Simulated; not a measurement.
# Sb_Si (−1) in a 108-atom cell of SiC (P6_3mc), part 2 of 2

One charge state (−1) of a substitutional impurity in SiC (P6_3mc), run in a cell of 108 host atoms with 1 Si taken out and 1 Sb put in.

Plane-wave PAW DFT, r2SCAN; relaxation and single points of a defect supercell at fixed charge in a uniform background.

So far: Starting point; Relaxation, r2SCAN.

## Step 3: Single point on the relaxed structure

Level of this step: plane-wave PAW DFT, r2SCAN; single point of a charged defect supercell on the structure relaxed with r2SCAN; PAW set soft_1.

Defect states can disperse in a cell of this size, so the energy is taken again at a 2×2×2 shifted mesh, on the relaxed structure. This run also reports how far each state near the gap is spread, and the spin density at the nuclei.

The sampling is now a 2×2×2 shifted mesh.

File qm1_M2.point/input.yaml:

```yaml
crystal:
  checkpoint: "../qm1_M2.relax.run"
  host: checkpoint
total_charge: -1
basis:
  ecutwfc: 500
  xc_grid: 2
hamiltonian:
  xc: r2scan
  pseudopotentials: { kind: paw, paw: { folder: soft_1 } }
kpoints:
  mp_grid: { grid: [2, 2, 2], shift: [0.5, 0.5, 0.5] }
magnetization:
  spin_polarized: true
  initial_magnetization: 2
  spin_locking: { lock_magnetization: hard }
scf:
  occupations: { method: fermi_dirac, width: 0.01 }
  max_iter: 60
output:
  forces: true
  eigenvalues: true
  charged_corrections:
    epsilon: [7.09, 7.09, 7.35]
    static_epsilon: [10.43, 10.43, 10.95]
    defect_position: [0.666667, 0.666667, 0.499722]
  eigenstates: { localisation: true }
  populations: true
  efg: {}
  band_densities: [{ bands: [v1, v1] }, { bands: [c1, c1] }]
  write_density: true
  write_potential: true
  volumetric_format: npy
  elf: true
checkpoint:
  read: "../qm1_M2.relax.run"
  write: "../qm1_M2.point.run"
  compress: false
  write_wavefunctions: false
  write_every: 100000
```

Command:

```
dft run input.yaml --threads 4 --pin off --max-ram 15073MiB --backend cpu --events-out ev --progress --plain --runs-dir out
```

Numbers of over 12 decimals in the logs are rounded to 6 here.

The program printed:

```text
[...]
crystal.checkpoint: the structure is that of <dir>, a `relax` run, at its step 6: its result, under r2scan at a charge of -1 e; 108 atoms read, 0 with a starting moment; crystal.structure_sha256 for this input is
Sb: output.efg is read without spin–orbit coupling, which moves field gradients at and beside such atoms by some per cent and up to a factor of two; PAW files take it under magnetization.noncollinear and magnetization.spin_orbit
[...]
Crystal: 108 atoms, lattice volume = 1116.095 Å³
Basis set: ecut = 500 eV, 28399 PW (Γ), exchange–correlation on 144×144×240 points (8 copies of the dense FFT grid, shifted against one another)
Bands: 331, of which v1, the nominal top of the filled ones, is band 222 counted from 1 (221 counted from 0)
Symmetry: 1 space group operations
[...]
k-points: 4 of 8 (time reversal used)
[...]
Stability of the state it starts from, as read at its close in the collinear treatment: not read, because the mixer in use, unlike msr1, does not test its closes by its own steps (another_mixer); its run was given moments
Starting moments: Σ|m| = 2 μB on 108 of 108 sites; this step starts from the density that it was given
[...]
SCF iter  11: F=-53974.628670 eV  HF=-53974.628670 eV  |F-HF|=3.19e-9  |Δ(HF+E_count)|=   6.49e-9  Δρ=5.60e-7 (↑5.60e-7 ↓5.22e-7)  dr2=9.36e-9  dr2_τ=3.89e-11  dr2_m=2.57e-10  M=2.000 μB ∫|m|=2.051 μB  ethr=7.57e-12  ⟨swp⟩=7.4  Hψ=12866  notcnv=0
SCF 1 converged in 11 iterations: F = -53974.628670 eV  dr2 = 9.36e-9
[...]
this state was not tested for a lower state beside it, because the mixer in use, unlike msr1, does not test its closes by its own steps (another_mixer; see scf.mixing.algorithm and scf.lower_state_search)
SCF converged after 11 iterations
Magnetization: 2.0000 μB (223.0000 up, 221.0000 down)
Absolute magnetization: 2.0574 μB (∫|ρ↑−ρ↓|, with the PAW one-centre terms)
[...]
Per-site moments (μB) at R_I (Å): [(0.00306009, 0.775469), (0.00412242, 0.775522), (0.00655804, 0.774888), [... 105 left out ...]
Free energy (F): -53974.628670 eV
[...]
Internal energy: -53974.628670 eV  (E = F + TS)
E sigma→0 (E₀):  -53974.628670 eV
Entropy (-TS):   -0.000000 eV (-0.000 meV/atom)
Fermi energy:    12.269194 (↑ 12.461404, ↓ 10.884907) eV
[...]
--- Forces (eV/Å), atoms counted from 1 ---
  atom   1  Si     0.04099507    -0.01858190     0.06229564
  atom   2  Si    -0.04196273     0.02659216     0.01041913
  [... 2 atoms left out ...]
  atom   5  Si     0.11845432    -0.02552133     0.07950493
  [... 23 atoms left out ...]
  atom  29  Si     0.03772652    -0.04232860     0.02907258
  [... 23 atoms left out ...]
  atom  53  Si     0.07538970    -0.10269032     0.07528355
  [... 5 atoms left out ...]
  atom  59  C      0.04017160     0.13156781    -0.01274223
  [... 11 atoms left out ...]
  atom  71  C     -0.05214105     0.07008098    -0.01321407
  [... 5 atoms left out ...]
  atom  77  Si     0.03672155    -0.03240125     0.05160676
  [... 11 atoms left out ...]
  atom  89  Si     0.04636775    -0.03253123     0.03329805
  [... 11 atoms left out ...]
  atom 101  Sb     0.05717481    -0.04852108     0.07290594
  [... 2 atoms left out ...]
  atom 104  C      0.15733349    -0.07994367    -0.04224650
  [... 2 atoms left out ...]
  atom 107  C     -0.07894982    -0.05584295    -0.01967509
  [... 1 atom left out ...]
  max |Σ_I F_I| component: 2.83e-2 eV/Å
--- PAW observables at the nuclei: V_zz in 10²¹ V/m², potentials from the cell's mean, atoms counted from 1 ---
  [... 8 lines on atoms farther from the defect left out ...]
  atom   5  Si V_zz =    -0.946300   η = 0.7581   by run symmetry: allowed
            electrostatic potential = -1361.668650 V   contact ρ = 12850.635545 e/Å³   contact ρ_s (e/Å³): all electrons +0.022012, valence +0.021154
  [... 46 lines on atoms farther from the defect left out ...]
  atom  29  Si V_zz =    -0.855526   η = 0.5538   by run symmetry: allowed
[...]
atom  53  Si V_zz =    -0.929625   η = 0.7505   by run symmetry: allowed
[...]
atom  59  C  V_zz =    +2.088608   η = 0.0464   by run symmetry: allowed
[...]
atom  71  C  V_zz =    +1.976375   η = 0.0487   by run symmetry: allowed
[...]
atom  77  Si V_zz =    -0.944649   η = 0.7246   by run symmetry: allowed
[...]
atom  89  Si V_zz =    -0.841218   η = 0.5920   by run symmetry: allowed
[...]
atom 101  Sb V_zz =    -0.618715   η = 0.5157   by run symmetry: allowed
[...]
atom 104  C  V_zz =    +2.201805   η = 0.0264   by run symmetry: allowed
[...]
atom 107  C  V_zz =    +2.090414   η = 0.0452   by run symmetry: allowed
[...]
F Makov-Payne    = n/a  (the rows are of the electrons' constant alone; dft place-levels tells what screens the charge)
[...]
--- Band table (eV; the first three rows and the last of 8) ---
[...]
[... further k-points left out ...]
--- Löwdin populations: 108 sites ---
  site symbol       q [e]    m [muB]
     0     Si      2.9420     0.0142
     1     Si      2.9461     0.0175
  [... 2 atoms left out ...]
     4     Si      2.9646     0.0277
  [... 23 atoms left out ...]
    28     Si      2.9673     0.0289
  [... 23 atoms left out ...]
    52     Si      2.9646     0.0277
  [... 5 atoms left out ...]
    58      C      4.9946     0.0214
  [... 11 atoms left out ...]
    70      C      4.9966     0.0174
  [... 5 atoms left out ...]
    76     Si      2.9662     0.0286
  [... 11 atoms left out ...]
    88     Si      2.9675     0.0289
  [... 11 atoms left out ...]
   100     Sb     13.4745     0.0452
  [... 2 atoms left out ...]
   103      C      4.9924     0.0092
  [... 2 atoms left out ...]
   106      C      4.9948     0.0213
  [... 1 atom left out ...]
  spilling = 0.010529 (of n_electrons = 444.000000)
--- Band densities, each state counted as filled ---
  window                                       electrons  max residual (eV)  cut levels
  bands: [v1, v1]                    1.000000 + 1.000000             1.1e-4           0
  bands: [c1, c1]                    1.000000 + 1.000000             1.1e-4           0
```

Wall time 12 min (4 threads of Arm Neoverse V1, shared host); peak memory 9.1 GiB; 44 min of CPU time.

Under r2SCAN at a 2×2×2 shifted mesh the largest force component on this structure is 0.16 eV/Å, so it isn't at rest in these settings.

From eigenstates.tsv, first k-point; energies on the run's zero. The participation number counts the atoms that a state is spread over, of 108; bands count from 0.

```tsv
spin	band	energy (eV)	occupation	participation	largest share on	share
down	215	8.844	1.00	66.9	C72	0.03
down	216	8.949	1.00	72.7	C44	0.03
down	217	9.079	1.00	79.1	C9	0.02
down	218	9.097	1.00	75.6	C43	0.02
down	219	9.194	1.00	75.1	C19	0.02
down	220	9.325	1.00	79.7	C36	0.02
down	221	12.384	0.00	93.8	Sb101	0.02
down	222	12.423	0.00	97.9	Sb101	0.02
down	223	12.702	0.00	96.4	Sb101	0.02
down	224	12.724	0.00	91.1	Si16	0.02
down	225	13.006	0.00	101.8	Sb101	0.02
up	217	9.064	1.00	79.0	C9	0.02
up	218	9.082	1.00	75.5	C43	0.02
up	219	9.177	1.00	74.7	C19	0.02
up	220	9.312	1.00	79.5	C36	0.02
up	221	12.274	1.00	88.8	Sb101	0.02
up	222	12.318	1.00	93.7	Sb101	0.02
up	223	12.605	0.00	93.7	Si88	0.02
up	224	12.631	0.00	86.7	Si64	0.02
up	225	12.919	0.00	100.2	Sb101	0.02
up	226	13.386	0.00	93.7	Sb101	0.03
up	227	13.510	0.00	92.7	Sb101	0.03
```

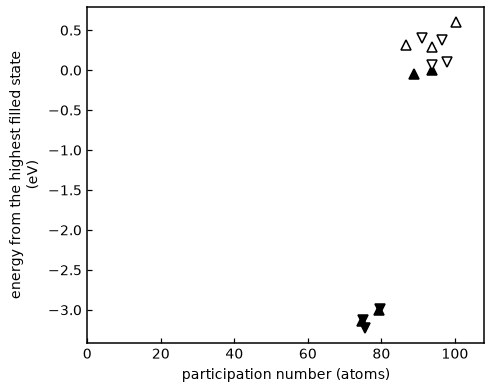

States next to the filling edge at the first k-point: energy against spread. Filled marks are occupied, open marks empty; triangles up and down are the spins.

Under r2SCAN at the first k-point of a 2×2×2 shifted mesh, the highest filled state is spin up, spread over 94 of 108 atoms, and the lowest empty one, 0.07 eV above it, is spin down, spread over 94 of 108 atoms.

Valence electrons by atom (Löwdin), nearest atoms first, with the excess over far atoms of the same element, which can also hold differences between inequivalent host sites (the log counts sites from 0):

```tsv
atom	distance from the centre (Å)	electrons	excess
Sb101	0.01	13.474	-
C71	2.05	4.997	0.012
C107	2.06	4.995	0.010
C59	2.06	4.995	0.010
C104	2.07	4.992	0.008
Si89	3.12	2.968	0.015
Si29	3.12	2.967	0.014
Si5	3.12	2.965	0.012
```

The atoms' spheres hold 0.40 of the 2 μB, none over 0.01 μB.

Isotropic hyperfine couplings from the contact spin densities (Fermi contact term with core polarisation, no dipolar part), the largest:

```tsv
atom	isotope	distance from the centre (Å)	contact spin density (e/Å³)	A (MHz)
C59	13C	2.06	0.294	24.5
C107	13C	2.06	0.294	24.5
C71	13C	2.05	0.268	22.3
Sb101	121Sb	0.01	0.221	17.7
C47	13C	4.75	0.185	15.4
C35	13C	4.75	0.184	15.4
C23	13C	3.61	0.182	15.1
C83	13C	3.61	0.181	15.1
C11	13C	4.75	0.176	14.7
C93	13C	3.62	0.173	14.4
```

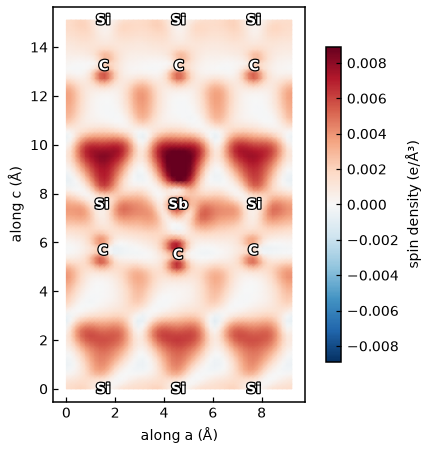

Spin density in the ac plane at fractional y = 0.667, through the centre, with atoms of Si and C and Sb within 0.45 Å of it.

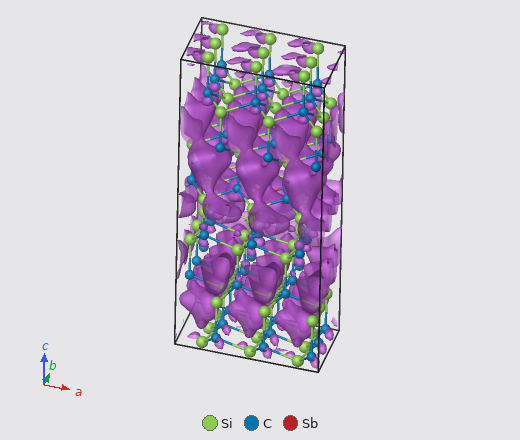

Surface of spin density = 0.0033 e/Å³, which holds about 50 % of the integral of its size.

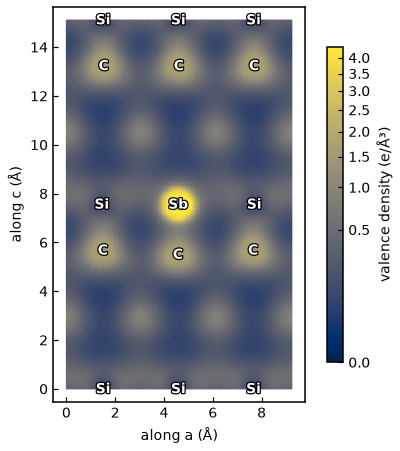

Valence density in the ac plane at fractional y = 0.667, through the centre, with atoms of Si and C and Sb within 0.45 Å of it. It is the smooth field of the valence electrons, not physical close to the nuclei. The colour scale is stretched toward low values.

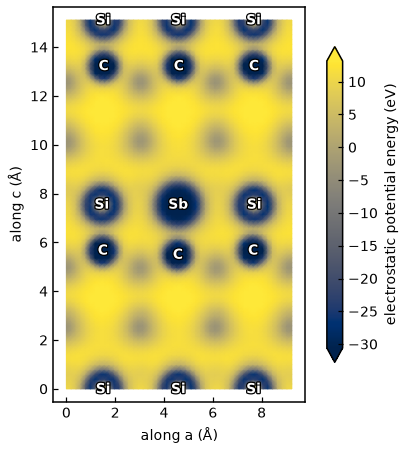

Electrostatic potential energy in the ac plane at fractional y = 0.667, through the centre, with atoms of Si and C and Sb within 0.45 Å of it. With pseudopotentials it is smooth inside the atoms' cores, unlike the true potential.

From the caveats of place-levels on the r2SCAN run of this state at a 2×2×2 shifted mesh, each cut to its opening words:

- charge −1 (2 μB): it parts from the run at its places by a charge that spreads by about 3.5 Å along one vector (1.4 Å or more is wide), by its potential at epsilon [7.09, 7.09, [...]
- charge −1 (2 μB): its alignment with the host at atomic sites is doubtful: the mean over the far sites moves by -0.1430 eV from their farther parts to their nearer, more than [...]
- charge −1 (2 μB): its sublattices stand up to 0.0212 Å off the host's, which by the two runs' forces adds about +0.03 eV to its energy against the host's, and moves the band [...]
- charge −1 (2 μB): its moments are held at its close (magnetization.spin_locking), by a field of 0.051 eV a Bohr magneton, and its energy and levels are of the state that this [...]
- charge −1 (2 μB): flagged: stability check not made

## Step 4: Results

* charge: −1
* total moment: 2.00 μB, locked in the input
* energy over the lowest state of this charge, uncorrected: 0.02 eV
* energy gained in the first finished relaxation of this state as set up: 5.67 eV, from the randomly displaced start
* largest displacement from the ideal sites: 0.18 Å
* neighbours of Sb101: C 2.05, C 2.06, C 2.06, C 2.07, Si 3.11, Si 3.11, Si 3.12, Si 3.12, Si 3.13, Si 3.13, Si 3.14, Si 3.14, Si 3.14, Si 3.15 Å
* move of Sb101 off its site: 0.00 Å
* highest filled state at the first k-point: spin up, spread over 94 of 108 atoms
* lowest empty state at the first k-point: 0.07 eV above it, spin down, spread over 94 of 108 atoms

What this shows: At charge −1 the cell relaxes by 5.67 eV from its start (a figure that depends in part on that start) in its first finished relaxation; after the last one (r2SCAN) atoms stand up to 0.18 Å from the ideal sites; at the first k-point the highest filled state is spread over 94 of 108 atoms and the lowest empty one lies 0.07 eV above it. place-levels (r2SCAN) holds charge −1 at 0 μB (lowest) and 2 μB (0.02 eV over the lowest), and puts (0/−1) at 2.44 eV (with band filling) above the valence top, with a gap of 2.37 eV. Another run of this charge, with another spin or start, lies 0.02 eV lower under r2SCAN at a 2×2×2 shifted mesh, a margin that sampling or further relaxation can turn. The energy fell by 5.668 eV from the randomly displaced start; against the sites as typed, C104 ends farthest off, by 0.18 Å, once the mean shift is taken out. Under r2SCAN the spin or a carrier reads as spread out; as far as it is, those hyperfine couplings shrink as the cell grows and aren't those of a centre alone. What this leaves open: r2SCAN makes the gap too small and tends to spread out bound carriers; spin–orbit coupling, which can matter with heavy atoms, is left out; force components of up to 0.16 eV/Å remain in a run at the final settings.

[Logs are printed without paths, hosts, clocks, repeated set-up lines and the standing remarks that a program may print on its own settings, such as how far it seeks lower states.]

[Hosts, paths, dates, database ids (printed as entryN), source tags and the programs' standing remarks are cut or masked in the printed files.]

[A defect's name tells the site on which it was built; relaxed atoms can leave that site.]

[For some hosts the program warned that the k-mesh of the response run may be too coarse for force constants and the static dielectric constant; such warnings are not shown here.]
